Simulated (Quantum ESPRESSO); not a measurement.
# Band-structure run of NiPt (part 1 of 2)

- system: NiPt (R-3m, 2 atoms in the cell)
- method: Kohn-Sham DFT of a periodic cell, PBEsol, PseudoDojo 0.4.1 SR PBEsol standard, spin-polarised (Quantum ESPRESSO 7.5)

The structure derives from a Materials Project entry.

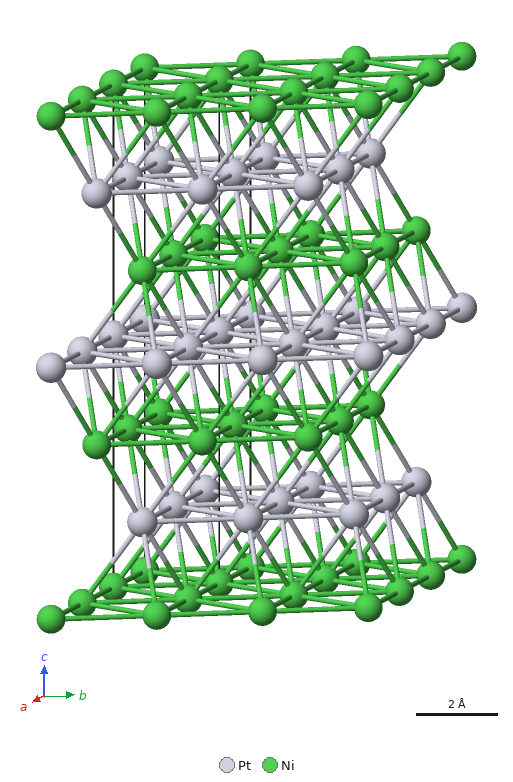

Fig. 1: The structure (ball-and-stick view of the cell 3 times as large as that of the calculation, set on its symmetry axes, repeated 3 × 3 × 1, seen slightly off an axis). An atom can appear more than once, as a periodic image. Near neighbours in the periodic cell (some may lie outside the picture): Pt has 6 Ni at 2.63 Å and 6 Pt at 2.71 Å; Ni has 6 Ni at 2.71 Å and 6 Pt at 2.63 Å.

**Input file**
```
&CONTROL
  calculation = 'scf'
  prefix = 'pwscf'
  outdir = './tmp'
  pseudo_dir = './pseudo'
  tprnfor = .true.
  tstress = .true.
  disk_io = 'low'
/
&SYSTEM
  ibrav = 0
  celldm(1) = 8
  nat = 2
  ntyp = 2
  ecutwfc = 98
  nbnd = 29
  occupations = 'smearing'
  smearing = 'fd'
  degauss = 0.00367493
  nspin = 2
  starting_magnetization(1) = 0
  starting_magnetization(2) = 0.0556
/
&ELECTRONS
  conv_thr = 4d-10
  electron_maxstep = 120
  mixing_beta = 0.3
/
ATOMIC_SPECIES
Pt   195.0840 Pt.upf
Ni    58.6934 Ni.upf
CELL_PARAMETERS alat
  0.3197416230591   0.1846029121479   0.9991089140730
 -0.3197416230591   0.1846029121479   0.9991089140730
  0.0000000000000  -0.3692058242958   0.9991089140730
ATOMIC_POSITIONS crystal
Pt     0.5000000000    0.5000000000    0.5000000000
Ni     0.0000000000    0.0000000000    0.0000000000
K_POINTS automatic
8 8 8 0 0 0
```

**File bands.in**
```
&CONTROL
  calculation = 'bands'
  prefix = 'pwscf'
  outdir = './tmp'
  pseudo_dir = './pseudo'
  disk_io = 'low'
  verbosity = 'high'
/
&SYSTEM
  ibrav = 0
  celldm(1) = 8
  nat = 2
  ntyp = 2
  ecutwfc = 98
  nbnd = 29
  occupations = 'smearing'
  smearing = 'fd'
  degauss = 0.00367493
  nspin = 2
  starting_magnetization(1) = 0
  starting_magnetization(2) = 0.0556
/
&ELECTRONS
  conv_thr = 1d-08
  electron_maxstep = 120
  mixing_beta = 0.3
  diago_full_acc = .true.
  startingwfc = 'random'
/
ATOMIC_SPECIES
Pt   195.0840 Pt.upf
Ni    58.6934 Ni.upf
CELL_PARAMETERS alat
  0.3197416230591   0.1846029121479   0.9991089140730
 -0.3197416230591   0.1846029121479   0.9991089140730
  0.0000000000000  -0.3692058242958   0.9991089140730
ATOMIC_POSITIONS crystal
Pt     0.5000000000    0.5000000000    0.5000000000
Ni     0.0000000000    0.0000000000    0.0000000000
K_POINTS crystal
60
 0.0000000000  0.0000000000  0.0000000000 1
 0.0625000000  0.0000000000  0.0000000000 1
 0.1250000000  0.0000000000  0.0000000000 1
 0.1875000000  0.0000000000  0.0000000000 1
 0.2500000000  0.0000000000  0.0000000000 1
 0.3125000000  0.0000000000  0.0000000000 1
 0.3750000000  0.0000000000  0.0000000000 1
 0.4375000000  0.0000000000  0.0000000000 1
 0.5000000000  0.0000000000  0.0000000000 1
 0.5000000000  0.0378852066 -0.0378852066 1
 0.5000000000  0.0757704133 -0.0757704133 1
 0.5000000000  0.1136556199 -0.1136556199 1
 0.5000000000  0.1515408265 -0.1515408265 1
 0.5000000000  0.1894260331 -0.1894260331 1
 0.8105739669  0.5000000000  0.1894260331 1
 0.7760657483  0.5000000000  0.2239342517 1
 0.7415575298  0.5000000000  0.2584424702 1
 0.7070493112  0.5000000000  0.2929506888 1
 0.6725410927  0.5000000000  0.3274589073 1
 0.6380328742  0.5000000000  0.3619671258 1
 0.6035246556  0.5000000000  0.3964753444 1
 0.5690164371  0.5000000000  0.4309835629 1
 0.5345082185  0.5000000000  0.4654917815 1
 0.5000000000  0.5000000000  0.5000000000 1
 0.3750000000  0.3750000000  0.3750000000 1
 0.2500000000  0.2500000000  0.2500000000 1
 0.1250000000  0.1250000000  0.1250000000 1
 0.0000000000  0.0000000000  0.0000000000 1
 0.0313375470  0.0000000000 -0.0313375470 1
 0.0626750939  0.0000000000 -0.0626750939 1
 0.0940126409  0.0000000000 -0.0940126409 1
 0.1253501878  0.0000000000 -0.1253501878 1
 0.1566877348  0.0000000000 -0.1566877348 1
 0.1880252818  0.0000000000 -0.1880252818 1
 0.2193628287  0.0000000000 -0.2193628287 1
 0.2507003757  0.0000000000 -0.2507003757 1
 0.2820379227  0.0000000000 -0.2820379227 1
 0.3133754696  0.0000000000 -0.3133754696 1
 0.3447130166  0.0000000000 -0.3447130166 1
 0.6552869834  0.3447130166  0.0000000000 1
 0.6242295867  0.3757704133  0.0000000000 1
 0.5931721901  0.4068278099  0.0000000000 1
 0.5621147934  0.4378852066  0.0000000000 1
 0.5310573967  0.4689426033  0.0000000000 1
 0.5000000000  0.5000000000  0.0000000000 1
 0.6552869834  0.6552869834  0.1894260331 1
 0.6397582851  0.6397582851  0.2204834298 1
 0.6242295867  0.6242295867  0.2515408265 1
 0.6087008884  0.6087008884  0.2825982232 1
 0.5931721901  0.5931721901  0.3136556199 1
 0.5776434917  0.5776434917  0.3447130166 1
 0.5621147934  0.5621147934  0.3757704133 1
 0.5465860950  0.5465860950  0.4068278099 1
 0.5310573967  0.5310573967  0.4378852066 1
 0.5155286983  0.5155286983  0.4689426033 1
 0.5000000000  0.5000000000  0.5000000000 1
 0.5000000000  0.0000000000  0.0000000000 1
 0.6035246556  0.1149043389  0.1149043389 1
 0.7070493112  0.2298086777  0.2298086777 1
 0.8105739669  0.3447130166  0.3447130166 1
```

Run on 2 threads of AMD EPYC (Zen 3), 192 GiB of memory available, shared host.

Run as:
```bash
OMP_NUM_THREADS=1 mpirun -n 2 pw.x -nk 2 -in pw.in > pw.out
OMP_NUM_THREADS=1 mpirun -n 2 pw.x -nk 2 -in bands.in > bands.out
```

**The program's output**
```
This program is part of the open-source Quantum ESPRESSO suite
     for quantum simulation of materials; please cite
         "P. Giannozzi et al., J. Phys.:Condens. Matter 21 395502 (2009);
         "P. Giannozzi et al., J. Phys.:Condens. Matter 29 465901 (2017);
         "P. Giannozzi et al., J. Chem. Phys. 152 154105 (2020);
          URL
     in publications or presentations arising from this work. More details at

     Message from routine setup:
     using ibrav=0 with symmetry is DISCOURAGED, use correct ibrav instead

     K-points division:     npool     =       2
     Subspace diagonalization in iterative solution of the eigenvalue problem:
     a serial algorithm will be used

     G-vector sticks info
     --------------------
     sticks:   dense  smooth     PW     G-vecs:    dense   smooth      PW
     Sum        1299    1299    409                23679    23679    4211

     Using Slab Decomposition

     bravais-lattice index     =            0
     lattice parameter (alat)  =       8.0000  a.u.
     unit-cell volume          =     181.1639 (a.u.)^3
     number of atoms/cell      =            2
     number of atomic types    =            2
     number of electrons       =        36.00
     number of Kohn-Sham states=           29
     kinetic-energy cutoff     =      98.0000  Ry
     charge density cutoff     =     392.0000  Ry
     scf convergence threshold =      4.0E-10
     mixing beta               =       0.3000
     number of iterations used =            8  plain     mixing
     Exchange-correlation= PBESOL
                           (   1   4  10   8   0   0   0)

     celldm(1)=   8.000000  celldm(2)=   0.000000  celldm(3)=   0.000000
     celldm(4)=   0.000000  celldm(5)=   0.000000  celldm(6)=   0.000000

     crystal axes: (cart. coord. in units of alat)
               a(1) = (   0.319742   0.184603   0.999109 )
               a(2) = (  -0.319742   0.184603   0.999109 )
               a(3) = (   0.000000  -0.369206   0.999109 )

     reciprocal axes: (cart. coord. in units 2 pi/alat)
               b(1) = (  1.563763  0.902839  0.333631 )
               b(2) = ( -1.563763  0.902839  0.333631 )
               b(3) = ( -0.000000 -1.805678  0.333631 )

     PseudoPot. # 1 for Pt read from file:
     Pt.upf
     Pseudo is Norm-conserving + core correction, Zval = 18.0
     Generated using ONCVPSP code by D. R. Hamann
     Using radial grid of 1358 points,  8 beta functions with:
                l(1) =   0
                l(2) =   0
                l(3) =   1
                l(4) =   1
                l(5) =   2
                l(6) =   2
                l(7) =   3
                l(8) =   3

     PseudoPot. # 2 for Ni read from file:
     Ni.upf
     Pseudo is Norm-conserving + core correction, Zval = 18.0
     Generated using ONCVPSP code by D. R. Hamann
     Using radial grid of 1356 points,  6 beta functions with:
                l(1) =   0
                l(2) =   0
                l(3) =   1
                l(4) =   1
                l(5) =   2
                l(6) =   2

     atomic species   valence    mass     pseudopotential
     Pt               18.00   195.08400     Pt( 1.00)
     Ni               18.00    58.69340     Ni( 1.00)

     Starting magnetic structure
     atomic species   magnetization
     Pt              0.000
     Ni              0.056

     12 Sym. Ops., with inversion, found

   Cartesian axes

     site n.     atom                  positions (alat units)
         1        Pt     tau(   1) = (   0.0000000   0.0000000   1.4986634  )
         2        Ni     tau(   2) = (   0.0000000   0.0000000   0.0000000  )

     number of k points=    65  Fermi-Dirac smearing, width (Ry)=  0.0037
                       cart. coord. in units 2pi/alat
        k(    1) = (   0.0000000   0.0000000   0.0000000), wk =   0.0019531
        k(    2) = (  -0.0000000  -0.2257097   0.0417038), wk =   0.0117188
        k(    3) = (  -0.0000000  -0.4514194   0.0834077), wk =   0.0117188
        k(    4) = (  -0.0000000  -0.6771291   0.1251115), wk =   0.0117188
        k(    5) = (   0.0000000   0.9028388  -0.1668153), wk =   0.0058594
        k(    6) = (  -0.1954703  -0.1128548   0.0834077), wk =   0.0117188
        k(    7) = (  -0.1954703  -0.3385645   0.1251115), wk =   0.0234375
        k(    8) = (  -0.1954703  -0.5642742   0.1668153), wk =   0.0234375
        k(    9) = (  -0.1954703   1.0156936  -0.1251115), wk =   0.0234375
        k(   10) = (  -0.1954703   0.7899839  -0.0834077), wk =   0.0234375
        k(   11) = (  -0.1954703   0.5642742  -0.0417038), wk =   0.0234375
        k(   12) = (  -0.1954703   0.3385645   0.0000000), wk =   0.0117188
        k(   13) = (  -0.3909407  -0.2257097   0.1668153), wk =   0.0117188
        k(   14) = (  -0.3909407  -0.4514194   0.2085191), wk =   0.0234375
        k(   15) = (  -0.3909407   1.1285485  -0.0834077), wk =   0.0234375
        k(   16) = (  -0.3909407   0.9028388  -0.0417038), wk =   0.0234375
        k(   17) = (  -0.3909407   0.6771291   0.0000000), wk =   0.0117188
        k(   18) = (  -0.5864110  -0.3385645   0.2502230), wk =   0.0117188
        k(   19) = (  -0.5864110   1.2414033  -0.0417038), wk =   0.0234375
        k(   20) = (  -0.5864110   1.0156936  -0.0000000), wk =   0.0117188
        k(   21) = (   0.7818813   0.4514194  -0.3336306), wk =   0.0058594
        k(   22) = (  -0.0000000   0.0000000   0.1251115), wk =   0.0039062
        k(   23) = (  -0.0000000  -0.2257097   0.1668153), wk =   0.0117188
        k(   24) = (  -0.0000000  -0.4514194   0.2085191), wk =   0.0117188
        k(   25) = (   0.0000000   1.1285485  -0.0834077), wk =   0.0117188
        k(   26) = (   0.0000000   0.9028388  -0.0417038), wk =   0.0117188
        k(   27) = (   0.0000000   0.6771291   0.0000000), wk =   0.0117188
        k(   28) = (   0.0000000   0.4514194   0.0417038), wk =   0.0117188
        k(   29) = (  -0.1954703  -0.1128548   0.2085191), wk =   0.0117188
        k(   30) = (  -0.1954703  -0.3385645   0.2502230), wk =   0.0234375
        k(   31) = (  -0.1954703   1.2414033  -0.0417038), wk =   0.0234375
        k(   32) = (  -0.1954703   1.0156936  -0.0000000), wk =   0.0234375
        k(   33) = (  -0.1954703   0.7899839   0.0417038), wk =   0.0234375
        k(   34) = (  -0.1954703   0.5642742   0.0834077), wk =   0.0234375
        k(   35) = (  -0.3909407  -0.2257097   0.2919268), wk =   0.0117188
        k(   36) = (  -0.3909407   1.3542582   0.0000000), wk =   0.0234375
        k(   37) = (  -0.3909407   1.1285485   0.0417038), wk =   0.0234375
        k(   38) = (  -0.3909407   0.9028388   0.0834077), wk =   0.0234375
        k(   39) = (  -0.3909407   0.6771291   0.1251115), wk =   0.0234375
        k(   40) = (   0.9773516   0.5642742  -0.2919268), wk =   0.0117188
        k(   41) = (   0.9773516   0.3385645  -0.2502230), wk =   0.0234375
        k(   42) = (   0.9773516   0.1128548  -0.2085191), wk =   0.0234375
        k(   43) = (   0.9773516  -0.1128548  -0.1668153), wk =   0.0117188
        k(   44) = (   0.7818813   0.4514194  -0.2085191), wk =   0.0117188
        k(   45) = (   0.7818813   0.2257097  -0.1668153), wk =   0.0234375
        k(   46) = (   0.5864110   0.3385645  -0.1251115), wk =   0.0117188
        k(   47) = (  -0.0000000   0.0000000   0.2502230), wk =   0.0039062
        k(   48) = (  -0.0000000  -0.2257097   0.2919268), wk =   0.0117188
        k(   49) = (   0.0000000   1.3542582   0.0000000), wk =   0.0117188
        k(   50) = (   0.0000000   1.1285485   0.0417038), wk =   0.0117188
```

Cost: the PBEsol band structure behind this (2 atoms in its input) took 4.3 min on 2 MPI ranks of AMD EPYC 7R43 (Zen 3). The machine was shared, so the time is rough.
